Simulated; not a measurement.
**C (Fd-3m): C_i (6-fold void), q = +2**

One charge state (+2) of a self-interstitial in C (Fd-3m), run in a cell of 128 host atoms with 1 C put in.

Calculated with an electronic-structure code; plane-wave PAW DFT, PBEsol; relaxation and single points of a defect supercell at fixed charge in a uniform background.

## 1. Starting point

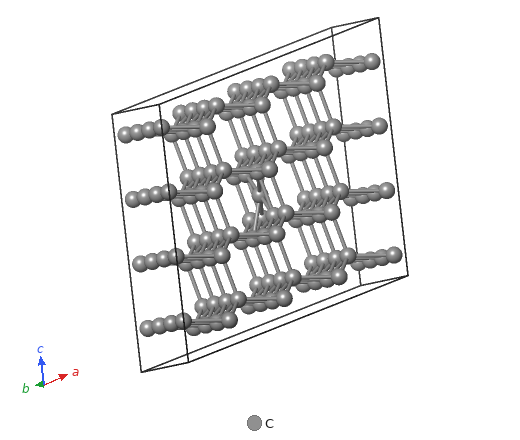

The starting structure, seen slightly off an axis (carbon grey).

The cell holds 129 atoms: 129 C. Cell: a = 10.052 Å, b = 10.052 Å, c = 10.052 Å, α = 60.0°, β = 60.0°, γ = 60.0°. It derives from C (space group Fd-3m). Nearest the centre at fractional (0.531, 0.156, 0.656): C129 at 0.00 Å, C72 at 1.47 Å, C71 at 1.47 Å, C77 at 1.47 Å, C79 at 1.47 Å, C78 at 1.47 Å, C70 at 1.47 Å, C46 at 2.31 Å. The cell carries charge +2.

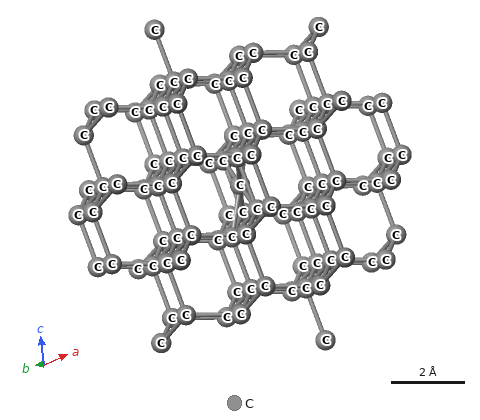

The atoms within 5 Å of the centre.

Screening for the image-charge correction: ε∞ = 5.87, ε0 = 5.87, from a response run on this crystal (DFPT, PBEsol) at that run's own cell.

The cell's shortest repeat is 10.1 Å.

## 2. Relaxation, PBEsol

Each atom starts 0.05 Å or so off its site in a random direction: a symmetric start keeps its symmetry, and would miss off-centre moves and Jahn–Teller distortions. Forces are taken at one point at (¼, ¼, ¼). The cell holds 2 electrons fewer than the neutral one, with a uniform background that keeps it neutral on the whole.

The input, qp2.relax/input.yaml:

```yaml
crystal:
  lattice:
    - [0.0, 1.77688093, 1.77688093]
    - [1.77688093, 0.0, 1.77688093]
    - [1.77688093, 1.77688093, 0.0]
  atoms:
    - { symbol: C, position: [0.0, 0.0, 0.0] }
    - { symbol: C, position: [0.25, 0.25, 0.25] }
  supercell: [4, 4, 4]
  defects:
    - { interstitial: { symbol: C, position: [0.53125, 0.15625, 0.65625] } }
total_charge: 2
basis:
  ecutwfc: 420
  xc_grid: 2
hamiltonian:
  xc: pbesol
  pseudopotentials: { kind: paw, paw: { folder: soft_1 }, xc_functional: pbe }
kpoints:
  mp_grid: { grid: [1, 1, 1], shift: [0.25, 0.25, 0.25] }
scf:
  occupations: { method: fixed }
  max_iter: 60
output:
  forces: true
  charged_corrections: { epsilon: 5.87, static_epsilon: 5.87 }
relax:
  f_tol: 0.02
  max_steps: 80
  random_displacement: { amplitude: 0.05, seed: 7008 }
checkpoint:
  write: "../qp2.relax.run"
  compress: false
  write_wavefunctions: true
  write_every: 100000
```

The run is started by

```console
dft run input.yaml --threads 4 --pin off --max-ram 15073MiB --backend cpu --events-out ev --progress --plain --runs-dir out
```

Numbers of over 12 decimals in the logs are rounded to 6 here.

The program printed:

```text
[... repeated set-up lines and file paths are left out, and long positions are rounded to six places ...]
Engine: dft, aarch64-unknown-linux-gnu
Pseudopotentials: kind: paw
Pseudopotential: C, paw, valence charge 4, recommended cutoff 420 eV (normal), soft_1/C.paw
Functional definition: PBEsol
  exchange = pbesol_x
  correlation = pbesol_c
Crystal: 129 atoms, lattice volume = 718.100 Å³
Basis set: ecut = 420 eV, 14163 PW (Γ), exchange–correlation on 144×144×144 points (8 copies of the dense FFT grid, shifted against one another)
Bands: 386, of which v1, the nominal top of the filled ones, is band 257 counted from 1 (256 counted from 0)
Symmetry: 1 space group operations
k-points: 1
Non-local potential: C, projectors of the file, l = 0: 2, l = 1: 2, l = 2: 1
PAW form: soft (Blöchl's): semilocal exchange-correlation on the pseudo side does not see the compensation charge
PAW frozen core: C, regenerated for the run's functional, and the local potential with it (the file was generated under x = pbe(κ = 0.804, μ = 0.219515), c = pbe(β = 0.066725))
PAW one-centre angular grid: C, 110 points (default); XC on 64 Gauss nodes
Initial density: superposition of atomic densities (chi_scale 0.1, normalization cell)
Initial wavefunctions: pseudopotential atomic-orbital guess
Functional: x = pbesol(κ = 0.804, μ = 0.123457), c = pbesol(β = 0.046)
SCF iter   1: F=—  HF=-31860.408097 eV  |F-HF|=—  |Δ(HF+E_count)|=         —  Δρ=1.41e-1  dr2=1.03e2  ethr=3.10e-3  ⟨swp⟩=5.0  Hψ=1306  notcnv=0  defer=127
preconditioner: auto → Resta (q_TF=auto, 2.580 Å⁻¹)  ε∞=4.3  [insulator: Δε(μ)=3.066 eV  Ē_g=17.242 eV  n_scr=180 (ndim 8)  ℏωp=31.4 eV  f_vac=0.000  ε∞_Penn≈4.3]
SCF iter   2: F=—  HF=-31832.373828 eV  |F-HF|=—  |Δ(HF+E_count)|=    2.80e1  Δρ=7.66e-2  dr2=3.07e1  ethr=3.10e-3  ⟨swp⟩=2.0  Hψ=653  notcnv=0  defer=126
SCF iter   3: F=—  HF=-31820.536565 eV  |F-HF|=—  |Δ(HF+E_count)|=    1.18e1  Δρ=6.60e-3  dr2=1.54e-1  ethr=3.10e-3  ⟨swp⟩=2.0  Hψ=522  notcnv=0  defer=126
SCF iter   4: F=—  HF=-31820.635961 eV  |F-HF|=—  |Δ(HF+E_count)|=   9.94e-2  Δρ=1.97e-3  dr2=1.75e-2  ethr=3.01e-5  ⟨swp⟩=3.0  Hψ=653  notcnv=0  defer=127
SCF iter   5: F=—  HF=-31820.642753 eV  |F-HF|=—  |Δ(HF+E_count)|=   6.79e-3  Δρ=3.46e-4  dr2=6.27e-4  ethr=3.40e-6  ⟨swp⟩=2.0  Hψ=512  notcnv=0  defer=127
SCF iter   6: F=—  HF=-31820.642197 eV  |F-HF|=—  |Δ(HF+E_count)|=   5.56e-4  Δρ=7.73e-5  dr2=2.27e-5  ethr=1.22e-7  ⟨swp⟩=2.0  Hψ=517  notcnv=0  defer=125
SCF iter   7: F=-31820.642210 eV  HF=-31820.642210 eV  |F-HF|=4.17e-7  |Δ(HF+E_count)|=   1.32e-5  Δρ=1.64e-5  dr2=1.28e-6  ethr=1.95e-9  ⟨swp⟩=4.0  Hψ=1027  notcnv=0
SCF 1 converged in 7 iterations: F = -31820.642210 eV  dr2 = 1.28e-6
  greatest PAW one-centre occupation: 0.700 electrons in one spin orbital (limit 2), on the C atom at site 128 (counted from 0), in its partial waves of l = 1
relax step   1: F+E_penalty+E_count = -31820.64220957 eV  Δ(F+E_penalty+E_count) = +0.000e0 eV  max|allowed force component| = 8.223e0 eV/Å  Δτ_max = 0.0000 Å  (7 SCF iters, dr2 threshold 1.00e-5 eV, accepted)
[... the SCF cycles and remarks between the steps are left out from here to the last step ...]
relax step   2: F+E_penalty+E_count = -31828.48985402 eV  Δ(F+E_penalty+E_count) = -7.848e0 eV  max|allowed force component| = 4.312e0 eV/Å  Δτ_max = 0.0856 Å  (5 SCF iters, dr2 threshold 1.00e-4 eV, accepted)
relax step   3: F+E_penalty+E_count = -31830.35886408 eV  Δ(F+E_penalty+E_count) = -1.869e0 eV  max|allowed force component| = 6.765e-1 eV/Å  Δτ_max = 0.0846 Å  (5 SCF iters, dr2 threshold 1.00e-4 eV, accepted)
relax step   4: F+E_penalty+E_count = -31830.38960633 eV  Δ(F+E_penalty+E_count) = -3.074e-2 eV  max|allowed force component| = 9.826e-2 eV/Å  Δτ_max = 0.0132 Å  (4 SCF iters, dr2 threshold 2.86e-5 eV, accepted)
relax step   5: F+E_penalty+E_count = -31830.38027910 eV  Δ(F+E_penalty+E_count) = +9.327e-3 eV  max|allowed force component| = 4.832e-1 eV/Å  Δτ_max = 0.0408 Å  (5 SCF iters, dr2 threshold 6.03e-7 eV, rejected (line search))
relax step   6: F+E_penalty+E_count = -31830.39334669 eV  Δ(F+E_penalty+E_count) = -3.740e-3 eV  max|allowed force component| = 1.778e-1 eV/Å  Δτ_max = 0.0187 Å  (6 SCF iters, accepted)
relax step   7: F+E_penalty+E_count = -31830.39525808 eV  Δ(F+E_penalty+E_count) = -1.911e-3 eV  max|allowed force component| = 2.824e-1 eV/Å  Δτ_max = 0.0136 Å  (4 SCF iters, dr2 threshold 1.97e-6 eV, accepted)
relax step   8: F+E_penalty+E_count = -31830.39805163 eV  Δ(F+E_penalty+E_count) = -2.794e-3 eV  max|allowed force component| = 3.660e-1 eV/Å  Δτ_max = 0.0129 Å  (4 SCF iters, dr2 threshold 7.98e-5 eV, accepted)
relax step   9: F+E_penalty+E_count = -31830.40317733 eV  Δ(F+E_penalty+E_count) = -5.126e-3 eV  max|allowed force component| = 4.973e-1 eV/Å  Δτ_max = 0.0182 Å  (4 SCF iters, dr2 threshold 1.00e-4 eV, accepted)
relax step  10: F+E_penalty+E_count = -31830.41421347 eV  Δ(F+E_penalty+E_count) = -1.104e-2 eV  max|allowed force component| = 7.247e-1 eV/Å  Δτ_max = 0.0274 Å  (4 SCF iters, dr2 threshold 1.00e-4 eV, accepted)
relax step  11: F+E_penalty+E_count = -31830.44412451 eV  Δ(F+E_penalty+E_count) = -2.991e-2 eV  max|allowed force component| = 1.193e0 eV/Å  Δτ_max = 0.0465 Å  (4 SCF iters, dr2 threshold 1.00e-4 eV, accepted)
relax step  12: F+E_penalty+E_count = -31830.54567467 eV  Δ(F+E_penalty+E_count) = -1.016e-1 eV  max|allowed force component| = 2.316e0 eV/Å  Δτ_max = 0.0888 Å  (5 SCF iters, dr2 threshold 1.00e-4 eV, accepted)
relax step  13: F+E_penalty+E_count = -31830.80693336 eV  Δ(F+E_penalty+E_count) = -2.613e-1 eV  max|allowed force component| = 4.363e0 eV/Å  Δτ_max = 0.1746 Å  (5 SCF iters, dr2 threshold 1.00e-4 eV, accepted)
relax step  14: F+E_penalty+E_count = -31831.31902335 eV  Δ(F+E_penalty+E_count) = -5.121e-1 eV  max|allowed force component| = 3.406e0 eV/Å  Δτ_max = 0.1926 Å  (5 SCF iters, dr2 threshold 1.00e-4 eV, accepted)
relax step  15: F+E_penalty+E_count = -31832.18881996 eV  Δ(F+E_penalty+E_count) = -8.698e-1 eV  max|allowed force component| = 6.886e0 eV/Å  Δτ_max = 0.2000 Å  (6 SCF iters, dr2 threshold 1.00e-4 eV, accepted)
relax step  16: F+E_penalty+E_count = -31833.07441045 eV  Δ(F+E_penalty+E_count) = -8.856e-1 eV  max|allowed force component| = 1.357e0 eV/Å  Δτ_max = 0.2000 Å  (6 SCF iters, dr2 threshold 1.00e-4 eV, accepted)
relax step  17: F+E_penalty+E_count = -31833.32060680 eV  Δ(F+E_penalty+E_count) = -2.462e-1 eV  max|allowed force component| = 5.595e-1 eV/Å  Δτ_max = 0.0846 Å  (6 SCF iters, dr2 threshold 1.00e-4 eV, accepted)
relax step  18: F+E_penalty+E_count = -31833.35283476 eV  Δ(F+E_penalty+E_count) = -3.223e-2 eV  max|allowed force component| = 2.948e-1 eV/Å  Δτ_max = 0.0243 Å  (5 SCF iters, dr2 threshold 1.96e-5 eV, accepted)
relax step  19: F+E_penalty+E_count = -31833.35363636 eV  Δ(F+E_penalty+E_count) = -8.016e-4 eV  max|allowed force component| = 2.904e-1 eV/Å  Δτ_max = 0.0231 Å  (5 SCF iters, dr2 threshold 1.48e-5 eV, accepted)
relax step  20: F+E_penalty+E_count = -31833.36178071 eV  Δ(F+E_penalty+E_count) = -8.144e-3 eV  max|allowed force component| = 4.902e-2 eV/Å  Δτ_max = 0.0112 Å  (4 SCF iters, dr2 threshold 2.34e-5 eV, accepted)
relax step  21: F+E_penalty+E_count = -31833.36124288 eV  Δ(F+E_penalty+E_count) = +5.378e-4 eV  max|allowed force component| = 1.158e-1 eV/Å  Δτ_max = 0.0054 Å  (6 SCF iters, rejected (line search))
relax step  22: F+E_penalty+E_count = -31833.36190764 eV  Δ(F+E_penalty+E_count) = -1.269e-4 eV  max|allowed force component| = 2.064e-2 eV/Å  Δτ_max = 0.0016 Å  (5 SCF iters, accepted)
SCF iter   1: F=—  HF=-31833.362642 eV  |F-HF|=—  |Δ(HF+E_count)|=         —  Δρ=7.79e-5  dr2=2.98e-5  ethr=4.54e-8  ⟨swp⟩=4.0  Hψ=729  notcnv=0  defer=122
SCF iter   2: F=—  HF=-31833.361933 eV  |F-HF|=—  |Δ(HF+E_count)|=   7.09e-4  Δρ=3.51e-5  dr2=4.14e-6  ethr=5.79e-9  ⟨swp⟩=3.0  Hψ=681  notcnv=0  defer=120
SCF iter   3: F=—  HF=-31833.361932 eV  |F-HF|=—  |Δ(HF+E_count)|=   1.24e-6  Δρ=7.19e-6  dr2=1.73e-7  ethr=8.06e-10  ⟨swp⟩=2.0  Hψ=523  notcnv=0  defer=120
SCF iter   4: F=-31833.361931 eV  HF=-31833.361931 eV  |F-HF|=3.08e-8  |Δ(HF+E_count)|=   3.81e-8  Δρ=1.81e-6  dr2=3.75e-8  ethr=1.95e-11  ⟨swp⟩=4.0  Hψ=1040  notcnv=0
SCF 23 converged in 4 iterations: F = -31833.361931 eV  dr2 = 3.75e-8
relax step  23: F+E_penalty+E_count = -31833.36193146 eV  Δ(F+E_penalty+E_count) = -2.382e-5 eV  max|allowed force component| = 1.117e-2 eV/Å  Δτ_max = 0.0008 Å  (4 SCF iters, accepted)
NSCF: frozen V_eff on 1 k-points
the band table was solved once a step of the walk had ended and its energy, with any forces and stress, was formed, with the checks that follow a solve (1880 applications of the Hamiltonian). They found nothing against the state; [...]
SCF converged after 4 iterations
Free energy (F): -31833.361931 eV
Harris-Foulkes:  -31833.361931 eV  (|F-HF|=3.08e-8)
Internal energy: -31833.361931 eV  (E = F + TS)
E sigma→0 (E₀):  -31833.361931 eV
Fermi energy:    13.446630 eV
--- Per-component energies (eV) ---
  E_band       = 2322.318470
  E_kinetic    = 11608.526001
  E_local      = -7038.654539  (includes V_loc(G=0)·N_el)
  E_nonlocal   = 2965.706812
  E_hartree    = 1680.574215
  E_xc         = -6106.629040
  E_vxc        = -7564.448114  (∫ρ·V_xc dr)
  E_paw        = -12396.168556  (= ΣΔE_a)
  E_vpaw       = -1009.962497  (= ΣTr[D̂ρ^β])
  E_aug_tail   = 0.002612  (compensation charges beyond the density's cutoff)
  E_ewald      = -22549.441400
  E_core_change = 2.721963  (= ΣΔE_core)
  E_smearing   = -0.000000  (= −TS)
  E_closure    = -0.000000  (closes the sum)
  E_deformation_potential = 43.957295  (in the stress; not in F)
  Σ components = -31833.361931   (vs F -31833.361931, Δ=0.00e0)
--- Forces (eV/Å), atoms counted from 1 ---
  atom   1  C     -0.00018243     0.00022521    -0.00010119
  atom   2  C     -0.00015631     0.00003524    -0.00017159
  [... 37 atoms left out ...]
  atom  40  C      0.00021876     0.00002435    -0.00042561
  [... 5 atoms left out ...]
  atom  46  C     -0.00130475     0.00209155    -0.00027747
  atom  47  C     -0.00018978     0.00141832     0.00020394
  [... 22 atoms left out ...]
  atom  70  C     -0.00385851    -0.00711654     0.00529334
  atom  71  C      0.00290862    -0.00148255     0.00178045
  atom  72  C      0.00050062     0.00118444     0.00027409
  [... 4 atoms left out ...]
  atom  77  C     -0.00638238     0.00837082     0.00204844
  atom  78  C     -0.00110170    -0.00313197    -0.00144475
  atom  79  C      0.00090437     0.00213610     0.00022680
  [... 49 atoms left out ...]
  atom 129  C      0.01116667    -0.00066862    -0.00483978
  max |Σ_I F_I| component: 6.09e-5 eV/Å
--- Charged-cell corrections in eV (Makov–Payne, q = +2.000 e, ε = 5.870) ---
  F (periodic)     = -31833.361931  (uncorrected; the corrections below are reported, never added to it)
  E_corr1          = +1.582420  (monopole, q²α_M/2εL)
  F Makov-Payne    = -31831.779512  (F + E_corr1; no measured alignment; for a localised charge, not one spread in a band: unchecked)
  no potential alignment in this run, which stands beside a crystal: run the host's input off dft write-host-input, and read the two finished runs by dft place-levels (neither reads a slab, a wire or a sheet, whose cell leaves a vacuum)
--- Band table (eV) ---
  k-point 0: bands = ["-8.4980", "-7.4950", "-6.9554", "-6.7200", [... 378 left out ...] "24.5049", "24.5793", "24.5808", "24.6139"]
--- Relaxed structure (23 steps of the walk, 21 accepted, 0 SCFs on fresh bases) ---
  F+E_penalty+E_count = -31833.36193146 eV   max|allowed force component| = 1.117e-2 eV/Å
  atoms:
    - { symbol: C, position: [0.000669, -0.000833, 0.000753] }
    - { symbol: C, position: [0.062925, 0.062005, 0.063010] }
    [... 37 atoms left out ...]
    - { symbol: C, position: [0.315013, 0.060663, 0.812121] }
    [... 5 atoms left out ...]
    - { symbol: C, position: [0.293386, 0.324799, 0.557610] }
    - { symbol: C, position: [0.252773, 0.249115, 0.748228] }
    [... 22 atoms left out ...]
    - { symbol: C, position: [0.576359, 0.040394, 0.576465] }
    - { symbol: C, position: [0.502738, -0.010437, 0.761704] }
    - { symbol: C, position: [0.565136, 0.057196, 0.819489] }
    [... 4 atoms left out ...]
    - { symbol: C, position: [0.455081, 0.294639, 0.455227] }
    - { symbol: C, position: [0.575210, 0.306234, 0.575258] }
    - { symbol: C, position: [0.502268, 0.244878, 0.761406] }
    [... 49 atoms left out ...]
    - { symbol: C, position: [0.546208, 0.202180, 0.546162] }
```

It took 4.6 min on 4 threads of Arm Neoverse V1, shared host; peak memory 1.9 GiB.

Step by step (22 of 23):

```csv
step,energy less that of the first step (eV),largest force component (eV/Å)
1,0.0000,8.2234
2,-7.8476,4.3118
3,-9.7167,0.6765
4,-9.7474,0.0983
5,-9.7381,0.4832
6,-9.7511,0.1778
7,-9.7530,0.2824
8,-9.7558,0.3660
9,-9.7610,0.4973
10,-9.7720,0.7247
11,-9.8019,1.1929
13,-10.1647,4.3634
14,-10.6768,3.4064
15,-11.5466,6.8855
16,-12.4322,1.3571
17,-12.6784,0.5595
18,-12.7106,0.2948
19,-12.7114,0.2904
20,-12.7196,0.0490
21,-12.7190,0.1158
22,-12.7197,0.0206
23,-12.7197,0.0112
```

Relaxation steps 5, 21 were tried and not accepted.

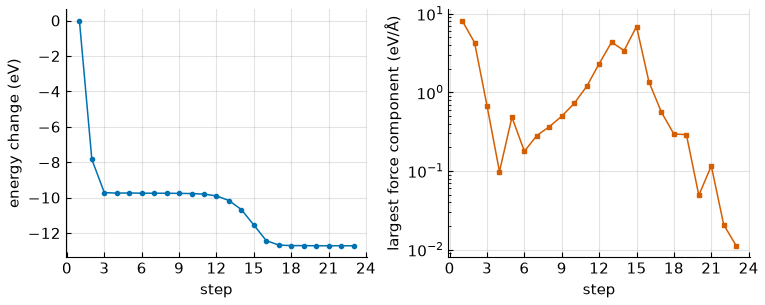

Energy and largest force along the relaxation.

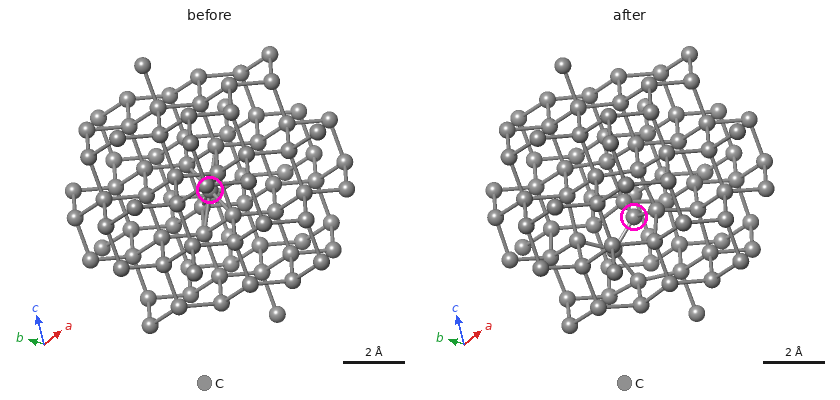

Before and after: the atoms that start within 5 Å of the centre. C129, which moves most, is ringed if it is among them.

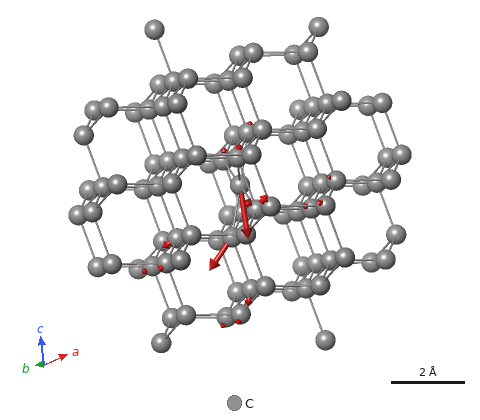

Displacements in the relaxation from the typed sites near the centre, exaggerated, the mean shift taken out; the longest in the cell stands for 0.92 Å.

The atoms that moved most (Å, from the sites as typed, ahead of the random displacement, the mean shift of all atoms taken out):

```
atom      dx      dy      dz  length
C129  -0.450  -0.677   0.433   0.921
 C77   0.005  -0.638  -0.002   0.638
 C70  -0.052   0.197  -0.059   0.212
 C78   0.052   0.180   0.046   0.193
 C46   0.059  -0.171  -0.048   0.187
 C76  -0.041  -0.171   0.052   0.184
 C71   0.015   0.102  -0.055   0.117
C101  -0.048   0.102   0.008   0.113
```

The largest force component ends at 0.0112 eV/Å, within the tolerance of 0.02 eV/Å. The energy fell by 12.72 eV, counted from the randomly displaced start.

Neighbours of C129 at the end:

```
atom  distance (Å)
 C77         1.294
 C70         1.390
 C78         1.400
 C76         2.169
 C46         2.170
C101         2.192
 C71         2.193
C109         2.200
 C79         2.201
```

Among the bonds that opened: C77–C78 1.54 to 2.16 Å; C77–C70 1.54 to 2.18 Å.

[end of part 1 of 2]

[Logs are printed without paths, hosts, clocks, repeated set-up lines and the standing remarks that a program may print on its own settings, such as how far it seeks lower states.]

[Hosts, paths, dates, database ids (printed as entryN), source tags and the programs' standing remarks are cut or masked in the printed files.]

[A defect's name tells the site on which it was built; relaxed atoms can leave that site.]

[For some hosts the program warned that the k-mesh of the response run may be too coarse for force constants and the static dielectric constant; such warnings are not shown here.]
